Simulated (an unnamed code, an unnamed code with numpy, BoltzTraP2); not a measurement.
# ZnO (zincite): band edges, effective masses and transport, part 3 of 3

Aim: where do the bands of ZnO (zincite) have their extrema, how heavy are electrons and holes, and what Seebeck coefficient follows?

unnamed code; DFT PBE, scalar-relativistic, plane waves, PAW.

So far, gap on the ground-state mesh (eV): step 2 (a first look on a coarse mesh) 0.803; step 3 (the cell as tabulated) 0.804; step 4 (bands over the whole zone) 0.804; step 5 (curvature at the band edges) 0.804. Also hole density-of-states mass at 300 K (m_e): step 6 (transport from the interpolated bands) 2.97.

## 7. BoltzTraP2 (continued)

Resolved: 1.6 or more steps of the interpolation mesh to the thermal or Fermi wavevector, and some 400 points in the thermal shell; interpolated between the rows of .condtens and .halltens to the stated doping; y agrees with x. Transport, by row:

```tsv
T (K)	doping (cm^-3, + holes)	mu - E_VBM (eV)	S x (uV/K)	S z (uV/K)	sigma/tau x (1/(Ω m s))	sigma/tau z (1/(Ω m s))	kappa_e/tau x (W/(m K s))	kappa_e/tau z (W/(m K s))	R_H xyz, B along z (cm³/C)	resolved by the mesh
300	-1.00e21	1.97	-6.9	-13.8	6.14e19	5.60e19	4.35e14	4.99e14	-0.00609	no
300	-3.00e20	1.47	-11.6	-16.9	2.52e19	2.51e19	1.72e14	1.85e14	-0.0205	no
300	-1.00e20	1.185	-43.5	-33.7	9.80e18	1.27e19	8.24e13	6.86e13	-0.0678	no
300	-3.00e19	0.9975	-38.1	-50.7	3.92e18	4.75e18	2.94e13	2.22e13	-0.216	no
300	-1.00e19	0.8998	-107.3	-75.2	1.41e18	1.48e18	1.00e13	1.14e13	-0.676	no
300	-1.00e18	0.7975	-237.5	-300.3	1.88e17	1.43e17	9.42e11	5.24e11	-5.67	no
300	1.00e18	0.1261	630.7	650	1.65e16	1.02e16	9.02e10	6.42e10	12.1	yes
300	1.00e19	0.066	432.8	452.3	1.64e17	1.02e17	9.09e11	6.47e11	1.21	yes
300	3.00e19	0.0363	339.2	359.1	4.92e17	3.08e17	2.75e12	1.95e12	0.4	yes
300	1.00e20	6.00e-4	239.9	260.2	1.61e18	1.03e18	9.42e12	6.66e12	0.115	yes
300	3.00e20	-0.0398	160.4	179.1	4.58e18	3.11e18	2.89e13	2.08e13	0.0334	yes
300	1.00e21	-0.1056	95.9	108	1.39e19	1.07e19	9.46e13	7.26e13	0.00824	yes
550	-1.00e21	1.967	-17.9	-22	6.01e19	6.10e19	7.85e14	8.56e14	-0.00622	yes
550	-3.00e20	1.466	-31.5	-30	2.45e19	2.52e19	3.26e14	3.41e14	-0.021	no
550	-1.00e20	1.177	-53.5	-52.5	1.04e19	1.12e19	1.38e14	1.31e14	-0.0637	no
550	-3.00e19	0.9862	-96.3	-94.8	3.87e18	4.05e18	4.68e13	4.55e13	-0.211	no
550	-1.00e19	0.8792	-160.9	-161.1	1.42e18	1.44e18	1.60e13	1.64e13	-0.642	no
550	-1.00e18	0.7394	-331.1	-349.1	1.56e17	1.48e17	1.68e12	1.40e12	-6.28	no
550	1.00e18	0.2788	721.9	742.8	1.47e16	1.06e16	1.79e11	1.42e11	10.1	yes
550	1.00e19	0.1693	525.2	546.5	1.47e17	1.06e17	1.60e12	1.24e12	1.01	yes
550	3.00e19	0.1164	431.3	452.4	4.40e17	3.19e17	4.80e12	3.74e12	0.335	yes
550	1.00e20	0.0564	330	350.7	1.46e18	1.06e18	1.60e13	1.25e13	0.0986	yes
550	3.00e20	-0.0037	242.2	261.3	4.28e18	3.21e18	4.81e13	3.80e13	0.0314	yes
550	1.00e21	-0.0863	157.8	172.4	1.36e19	1.09e19	1.58e14	1.30e14	0.00874	yes
800	-1.00e21	1.962	-27.1	-29.4	5.95e19	6.18e19	1.15e15	1.21e15	-0.00628	yes
800	-3.00e20	1.458	-46.6	-45	2.43e19	2.51e19	4.64e14	4.79e14	-0.021	yes
800	-1.00e20	1.166	-74.4	-75.1	1.03e19	1.07e19	1.86e14	1.88e14	-0.0635	no
800	-3.00e19	0.9664	-132.9	-133	3.72e18	3.81e18	6.09e13	6.25e13	-0.212	no
800	-1.00e19	0.8462	-206.2	-208.2	1.34e18	1.36e18	2.11e13	2.12e13	-0.641	no
800	-1.00e18	0.6671	-380.6	-389.6	1.48e17	1.47e17	3.25e12	2.92e12	-6.08	no
800	1.00e18	0.4464	341.9	281.2	2.08e16	1.76e16	7.56e12	7.14e12	-8.93	yes
800	1.00e19	0.2904	577	594.1	1.39e17	1.10e17	3.26e12	2.90e12	0.902	yes
800	3.00e19	0.214	488.8	507.5	4.15e17	3.28e17	6.89e12	5.74e12	0.312	yes
800	1.00e20	0.1288	387.1	405.6	1.38e18	1.09e18	2.19e13	1.80e13	0.0933	yes
800	3.00e20	0.0469	296.2	313.6	4.09e18	3.29e18	6.51e13	5.41e13	0.0306	yes
800	1.00e21	-0.0565	203.3	217.8	1.33e19	1.11e19	2.15e14	1.83e14	0.0089	yes
```

Where its mesh resolves the carriers it lies within 2 µV/K of the own sums, in the mean over directions.

## 8. Transport again, with the gap or the interpolation changed

A gap that is too small overstates the minority carriers when hot, so the conduction bands are shifted up rigidly.

This step: DFT PBE, scalar-relativistic, plane waves, PAW (unnamed code with numpy post-processing).

Numbers from this step:

```yaml
gap_used: 3.4 eV
```

Mean of the diagonal. The Seebeck coefficient by n-type doping:

```tsv
n-type doping (cm^-3)	300 K (μV/K)	600 K (μV/K)	900 K (μV/K)
1.0e17	-449	-547	-608
1.0e18	-256	-350	-410
3.0e18	-	-260	-318
1.0e19	-97.6	-170	-222
3.0e19	-54.3	-104	-146
1.0e20	-28.6	-57	-84.4
3.0e20	-16.4	-33.6	-50.6
1.0e21	-10.2	-	-
```

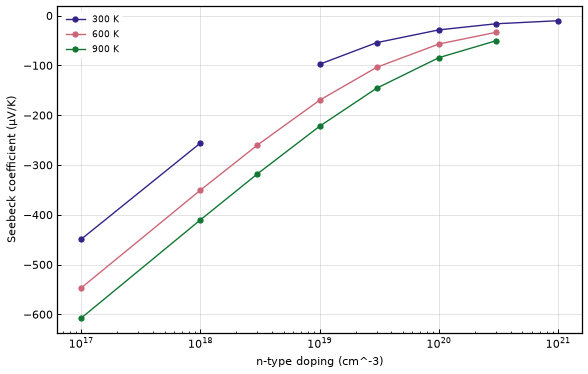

Seebeck coefficient, plotted against n-type doping.

Mean of the diagonal. Seebeck coefficient against p-type doping:

```tsv
p-type doping (cm^-3)	300 K (μV/K)	600 K (μV/K)	900 K (μV/K)
1.0e17	836	944	1005
1.0e18	638	745	807
3.0e18	544	651	712
1.0e19	440	547	608
3.0e19	347	453	514
1.0e20	248	351	411
3.0e20	167	262	319
1.0e21	101	174	223
```

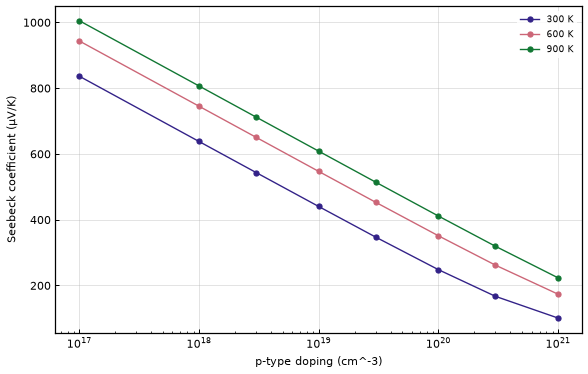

Seebeck coefficient, plotted against p-type doping.

Settings: bands on 24×24×12 points, 2657 star functions (5 a point), sums on 135×135×72; conduction bands shifted by 2.60 eV, to a gap of 3.40 eV (a typed value near the measured gaps).

For p-type 1e18 cm⁻³ at 900 K the Seebeck coefficient goes from -76 to 807 µV/K.

## 9. Results

```yaml
gap: 0.804 eV, direct
valence_band_maximum: Γ
conduction_band_minimum: Γ
electron_masses_m: 0.145, 0.145, 0.148
hole_masses_along_100_from_the_top_branch_down_m: 2.21, 0.161, 2.24
hole_masses_along_001_from_the_top_branch_down_m: 2.92, 2.92, 0.163
seebeck_coefficient_at_300_k_n_type_1e19_cm_minus3_x_y_z: -97, -97, -99 µV/K
seebeck_coefficient_at_300_k_p_type_1e19_cm_minus3_x_y_z: 434, 434, 452 µV/K
```

In words: ZnO (zincite) has a direct gap of 0.80 eV at this level, from Γ to Γ, with conductivity masses of 0.15 mₑ (from the curvature) for electrons and 2.0 mₑ (thermal average) for holes. The conduction valley is nearly isotropic. The valence top is 2-fold degenerate, so holes have several branches whose masses depend on direction. At 1e20 cm⁻³ and 300 K the power factor over τ is larger for holes, by a factor of 9.7; equal relaxation times are assumed, which favours heavy bands. At low doping and high temperature, carriers excited across this gap cut the Seebeck coefficient and raise the Lorenz number. BoltzTraP2 and the finer own interpolation differ by 1 µV/K in the median over 6 shared points, 2 at most. In a two-band k·p picture mₑ/m* = 1 + E_P/E_g, which gives a Kane energy of 5 eV: the mass scales with the gap, so a level that opens the gap makes the electrons heavier. Between 1e17 and 1e18 cm⁻³ the Seebeck coefficient of holes falls by 198 µV/K, the (k/e) ln 10 = 198 µV/K a decade of a non-degenerate gas. Semilocal functionals usually give gaps that are too small, and light masses that are too light along with them. The cell is held at the given size, where this functional leaves a pressure of 4.9 GPa; gaps, masses and elastic constants belong to that cell. Heavy hole masses rest on level differences of a few meV, which the changing plane-wave count disturbs at this cutoff; they can be off by a quarter.

Comparison with the measured values:

| quantity | measured | PBE |
| --- | --- | --- |
| band gap (direct gap) (eV) | 3.4 | 0.80 (-2.60 eV) |

Measured values from arxiv:0805.4641 (2008).

Verdict: The band gap is off by -2.60 eV: a clear miss. Local and semilocal functionals usually give gaps below the measured ones. Zero-point and thermal motion shift the measured gap.

Measured cost of this study's runs, whether or not they are used above (PBE, ZnO, 4 atoms), all on 4 threads of Arm Neoverse V2, shared host:

| program | run | k-mesh | cutoff | dense mesh | wall time |
| --- | --- | --- | --- | --- | --- |
| unnamed code | relaxation of atoms | 9×9×6 | 420 eV | – | 6.2 s |
| unnamed code | SCF, dense-mesh levels and bands, from a saved state | 9×9×6 | 420 eV | 24×24×12 | 12 s |
| BoltzTraP2 | BoltzTraP2 interpolation and integration | – | – | 24×24×12 | 4.7 s |

[Launcher and loader lines and one remark on files are left out of these logs.]

[Logs are printed without paths, hosts, clocks, repeated set-up lines and the standing remarks that a program may print on its own settings, such as how far it seeks lower states.]

[Hosts, paths, dates, database ids (printed as entryN), source tags and the programs' standing remarks are cut or masked in the printed files.]
